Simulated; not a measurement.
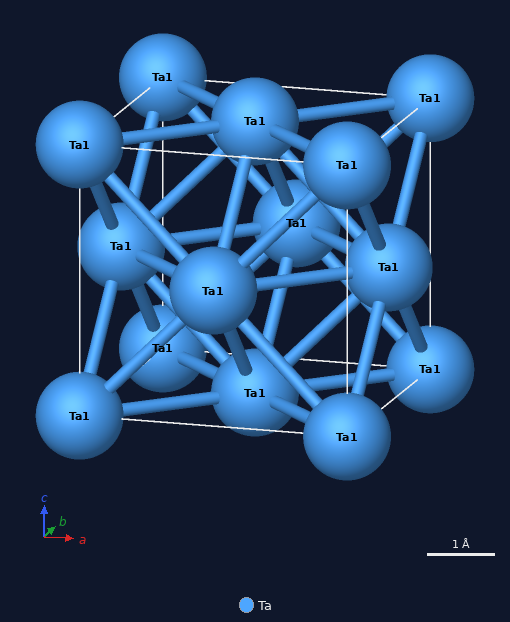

**Figure 1.** The structure of run 1 (ball-and-stick view of the cell 4 times as large as that of the calculation, set on its symmetry axes, seen slightly off an axis; atoms are numbered from 1 in the order of the input). An atom can appear more than once, as a periodic image. Near neighbours in the periodic cell (some may lie outside the picture): Ta has 12 Ta at 2.98 Å.

# Ta: one change and its effect

System: Ta (Fm-3m, 1 atom in the cell).
Method of run 1: Kohn-Sham DFT of a periodic cell, PBEsol, built-in PAW, no spin polarisation.

The structure derives from an entry of the Crystallography Open Database. Text and figures count atoms from 1; the logs count them from 0 in places.

The input, run 1:
```yaml
crystal:
  lattice:
    - [0.0, 2.11, 2.11]
    - [2.11, 0.0, 2.11]
    - [2.11, 2.11, 0.0]
  atoms:
    - { symbol: Ta, position: [0.0, 0.0, 0.0] }
hamiltonian:
  xc: pbesol
  pseudopotentials: { kind: paw }
kpoints:
  mp_grid: { grid: [11, 11, 11] }
scf:
  occupations: { method: fermi_dirac, width: 0.05 }
output:
  forces: true
  stress: true
  eigenvalues: true
relax:
  f_tol: 0.01
  max_steps: 40
  cell: { stress_tol: 0.05 }
```

Command:
```bash
dft run input.yaml --threads 2 --pin off --max-ram 5632MiB --backend cpu --events-out ev --progress --plain --runs-dir out
```

Hardware: 2 threads of AMD EPYC (Zen 3), 16 GiB of memory available, shared host.

Output, shortened to warnings, some set-up lines, iterations and results (run 1):
```
Basis set: ecut = 420 eV, 339 PW (Γ), exchange–correlation on 40×40×40 points (8 copies of the dense FFT grid, shifted against one another)
Symmetry: 48 space group operations
k-points: 56 of 1331
Initial density: superposition of atomic densities (neutral atoms: chi_scale 0, normalization atom), corrected by the library's trained network
[...]
SCF iter   1: F=—  HF=-9806.220004 eV  |F-HF|=—  |Δ(HF+E_count)|=         —  Δρ=2.93e-3  dr2=7.48e-4  ethr=1.77e-3  ⟨swp⟩=6.0  Hψ=3560  notcnv=0
SCF iter   2: F=—  HF=-9806.219887 eV  |F-HF|=—  |Δ(HF+E_count)|=   1.17e-4  Δρ=1.48e-3  dr2=1.36e-4  ethr=5.76e-6  ⟨swp⟩=2.6  Hψ=1399  notcnv=0
SCF iter   3: F=—  HF=-9806.219936 eV  |F-HF|=—  |Δ(HF+E_count)|=   4.97e-5  Δρ=2.07e-4  dr2=2.46e-6  ethr=1.04e-6  ⟨swp⟩=1.0  Hψ=615  notcnv=0
SCF iter   4: F=—  HF=-9806.219936 eV  |F-HF|=—  |Δ(HF+E_count)|=   3.68e-7  Δρ=4.04e-5  dr2=7.73e-8  ethr=1.89e-8  ⟨swp⟩=2.6  Hψ=931  notcnv=0
SCF iter   5: F=-9806.219936 eV  HF=-9806.219936 eV  |F-HF|=5.91e-10  |Δ(HF+E_count)|=   2.99e-8  Δρ=3.95e-6  dr2=1.47e-9  ethr=5.95e-10  ⟨swp⟩=2.4  Hψ=966  notcnv=0
[... 23 lines ...]
SCF iter   2: F=—  HF=-9806.229698 eV  |F-HF|=—  |Δ(HF+E_count)|=   6.25e-7  Δρ=1.77e-5  dr2=1.21e-8  ethr=6.29e-10  ⟨swp⟩=2.4  Hψ=947  notcnv=0
SCF iter   3: F=—  HF=-9806.229698 eV  |F-HF|=—  |Δ(HF+E_count)|=   4.74e-8  Δρ=2.30e-6  dr2=4.52e-10  ethr=9.32e-11  ⟨swp⟩=2.2  Hψ=977  notcnv=0
SCF iter   4: F=-9806.229698 eV  HF=-9806.229698 eV  |F-HF|=0.00e0  |Δ(HF+E_count)|=  4.84e-10  Δρ=3.74e-7  dr2=8.03e-12  ethr=1.00e-12  ⟨swp⟩=3.9  Hψ=2734  notcnv=0
SCF 5 converged in 4 iterations: F = -9806.229698 eV  dr2 = 8.03e-12
relax step   5: F+E_penalty+E_count = -9806.22969800 eV  Δ(F+E_penalty+E_count) = +1.649e-4 eV  max|allowed force component| = 0.000e0 eV/Å  Δτ_max = 0.0000 Å  P = +0.006 GPa …
basis re-selected at this cell: Δ(F+E_penalty+E_count) = +1.649e-4 eV, ΔP = -0.014 GPa vs the last step (what re-selecting the basis moved, of the pressure what is left beyond the Pulay correction that the steps carried, after the strain that the cell walked since its last selection, with what the …
SCF converged after 4 iterations
Free energy (F): -9806.229698 eV
Harris-Foulkes:  -9806.229698 eV  (|F-HF|=0.00e0)
Internal energy: -9806.217939 eV  (E = F + TS)
E sigma→0 (E₀):  -9806.223819 eV
Entropy (-TS):   -0.011759 eV (-11.759 meV/atom)
Fermi energy:    18.623782 eV
--- Per-component energies (eV) ---
  E_band       = -108.720488
  E_kinetic    = 365.781830
  E_local      = -557.034437  (includes V_loc(G=0)·N_el)
  E_nonlocal   = 17.122929
  E_hartree    = 191.926955
  E_xc         = -216.799382
  E_vxc        = -203.557685  (∫ρ·V_xc dr)
  E_paw        = -8272.362526  (= ΣΔE_a)
  E_vpaw       = -114.887160  (= ΣTr[D̂ρ^β])
  E_aug_tail   = 0.000145  (compensation charges beyond the density's cutoff)
  E_ewald      = -1335.067099
  E_core_change = 0.213646  (= ΣΔE_core)
  E_smearing   = -0.011759  (= −TS)
  E_closure    = 0.000000  (closes the sum)
  Σ components = -9806.229698   (vs F -9806.229698, Δ=0.00e0)
--- Forces (eV/Å), atoms counted from 1 ---
  atom   1  Ta     0.00000000     0.00000000    -0.00000000
  max |Σ_I F_I| component: 2.05e-32 eV/Å
--- Stress (GPa, compression-positive) ---
        0.005748      -0.000000      -0.000000
       -0.000000       0.005748      -0.000000
       -0.000000       0.000000       0.005748
  P = ⅓ Tr σ = 0.0057 GPa (0.057 kbar)
--- Relaxed structure (4 steps of the walk, 3 accepted, 1 SCFs on fresh bases) ---
  F+E_penalty+E_count = -9806.22969800 eV   max|allowed force component| = 0.000e0 eV/Å   (the final SCF, on the basis selected at the relaxed cell)
  cell:  # Å, volume = 18.2404 Å³
    - [-3.057223219737354e-34, 2.0893042850039114, 2.0893042850039114]
    - [2.0893042850039114, -2.929838918914964e-34, 2.0893042850039114]
    - [2.0893042850039114, 2.0893042850039114, -8.916901057567283e-35]
  atoms:
    - { symbol: Ta, position: [0.0, 0.0, 0.0] }
```

Run 2 used a changed input.

The two runs side by side:

| quantity | run 1 | run 2 |
| --- | --- | --- |
| outcome | converged | converged |
| free energy per atom (eV) | −9806.2297 | −9682.3156 |
| energy per atom, smearing taken to zero (eV) | −9806.2238 | −9682.3098 |
| gap on the mesh (eV) | 0.00 | 0.00 |
| pressure (GPa) | 0.01 | 0.00 |
| volume per atom (Å³) | 18.24 | 17.77 |
| largest force (eV/Å) | 0.000 | 0.000 |
| SCF iterations | 23 | 30 |
| irreducible k-points | 56 | 56 |
| wall time (shared host) | 7.2 s | 8.8 s |

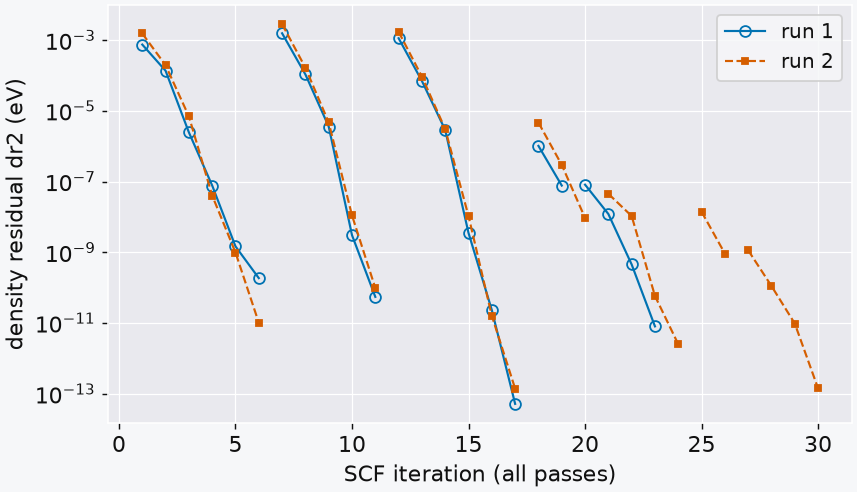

**Figure 2.** Convergence of the two runs: density residual dr2 against the SCF iteration. A break in a curve parts two SCF passes. Run 1 takes 23 iterations in all, and run 2 takes 30.

What was changed in the input?

The change (lines with − go, lines with + come):
```diff
-  xc: pbesol
+  xc: lda
```

The total energies belong to different methods, so their difference says nothing on which is more stable or more accurate. The volume per atom goes from 18.24 to 17.77 Å³. The functional changes from PBEsol to LDA. The SCF takes 30 iterations over all geometry steps against 23.

Output, shortened to warnings, some set-up lines, iterations and results (run 2):
```
Basis set: ecut = 420 eV, 339 PW (Γ)
Symmetry: 48 space group operations
k-points: 56 of 1331
Initial density: superposition of atomic densities (neutral atoms: chi_scale 0, normalization atom), corrected by the library's trained network
[...]
SCF iter   1: F=—  HF=-9682.281052 eV  |F-HF|=—  |Δ(HF+E_count)|=         —  Δρ=3.76e-3  dr2=1.54e-3  ethr=1.77e-3  ⟨swp⟩=6.0  Hψ=3558  notcnv=0
SCF iter   2: F=—  HF=-9682.280825 eV  |F-HF|=—  |Δ(HF+E_count)|=   2.27e-4  Δρ=1.77e-3  dr2=1.95e-4  ethr=1.18e-5  ⟨swp⟩=2.0  Hψ=1177  notcnv=0
SCF iter   3: F=—  HF=-9682.280885 eV  |F-HF|=—  |Δ(HF+E_count)|=   5.95e-5  Δρ=3.71e-4  dr2=6.98e-6  ethr=1.50e-6  ⟨swp⟩=1.3  Hψ=629  notcnv=0
SCF iter   4: F=—  HF=-9682.280887 eV  |F-HF|=—  |Δ(HF+E_count)|=   2.30e-6  Δρ=2.30e-5  dr2=4.03e-8  ethr=5.37e-8  ⟨swp⟩=1.3  Hψ=630  notcnv=0
SCF iter   5: F=-9682.280887 eV  HF=-9682.280887 eV  |F-HF|=6.95e-10  |Δ(HF+E_count)|=   1.92e-8  Δρ=2.37e-6  dr2=9.84e-10  ethr=3.10e-10  ⟨swp⟩=2.1  Hψ=745  notcnv=0
[... 34 lines ...]
SCF iter   2: F=—  HF=-9682.315622 eV  |F-HF|=—  |Δ(HF+E_count)|=   1.64e-6  Δρ=1.60e-6  dr2=1.11e-10  ethr=8.77e-12  ⟨swp⟩=2.7  Hψ=979  notcnv=0
SCF iter   3: F=—  HF=-9682.315622 eV  |F-HF|=—  |Δ(HF+E_count)|=  5.91e-10  Δρ=3.55e-7  dr2=9.66e-12  ethr=1.00e-12  ⟨swp⟩=4.5  Hψ=2999  notcnv=0
SCF iter   4: F=-9682.315622 eV  HF=-9682.315622 eV  |F-HF|=5.46e-12  |Δ(HF+E_count)|=  2.91e-11  Δρ=3.64e-8  dr2=1.41e-13  ethr=1.00e-12  ⟨swp⟩=5.0  Hψ=2065  notcnv=0
SCF 7 converged in 4 iterations: F = -9682.315622 eV  dr2 = 1.41e-13
relax step   7: F+E_penalty+E_count = -9682.31562191 eV  Δ(F+E_penalty+E_count) = -1.564e-10 eV  max|allowed force component| = 0.000e0 eV/Å  Δτ_max = 0.0000 Å  P = +0.000 …
basis re-selected at this cell: Δ(F+E_penalty+E_count) = -1.564e-10 eV, ΔP = -0.000 GPa vs the last step (what re-selecting the basis moved, of the pressure what is left beyond the Pulay correction that the steps carried, after the strain that the cell walked since its last selection, with what the …
SCF converged after 4 iterations
Free energy (F): -9682.315622 eV
Harris-Foulkes:  -9682.315622 eV  (|F-HF|=5.46e-12)
Internal energy: -9682.304025 eV  (E = F + TS)
E sigma→0 (E₀):  -9682.309823 eV
Entropy (-TS):   -0.011597 eV (-11.597 meV/atom)
Fermi energy:    19.015533 eV
--- Per-component energies (eV) ---
  E_band       = -103.572212
  E_kinetic    = 367.068950
  E_local      = -545.931424  (includes V_loc(G=0)·N_el)
  E_nonlocal   = 20.528011
  E_hartree    = 188.532994
  E_xc         = -217.037737
  E_vxc        = -204.326316  (∫ρ·V_xc dr)
  E_paw        = -8148.895318  (= ΣΔE_a)
  E_vpaw       = -117.977561  (= ΣTr[D̂ρ^β])
  E_aug_tail   = 0.000149  (compensation charges beyond the density's cutoff)
  E_ewald      = -1346.828551
  E_core_change = 0.258903  (= ΣΔE_core)
  E_smearing   = -0.011597  (= −TS)
  E_closure    = 0.000000  (closes the sum)
  Σ components = -9682.315622   (vs F -9682.315622, Δ=0.00e0)
--- Forces (eV/Å), atoms counted from 1 ---
  atom   1  Ta     0.00000000    -0.00000000    -0.00000000
  max |Σ_I F_I| component: 6.98e-32 eV/Å
--- Stress (GPa, compression-positive) ---
        0.000382      -0.000000      -0.000000
       -0.000000       0.000382      -0.000000
       -0.000000      -0.000000       0.000382
  P = ⅓ Tr σ = 0.0004 GPa (0.004 kbar)
--- Relaxed structure (5 steps of the walk, 4 accepted, 2 SCFs on fresh bases) ---
  F+E_penalty+E_count = -9682.31562191 eV   max|allowed force component| = 0.000e0 eV/Å   (the final SCF, on the basis selected at the relaxed cell)
  cell:  # Å, volume = 17.7667 Å³
    - [-8.279978967889814e-35, 2.071059014545449, 2.071059014545449]
    - [2.071059014545449, -2.3884562259853308e-35, 2.071059014545449]
    - [2.071059014545449, 2.071059014545449, 1.6241498354854693e-34]
  atoms:
    - { symbol: Ta, position: [0.0, 0.0, 0.0] }
```

For both runs: Spin–orbit coupling is left out, which matters for Ta.
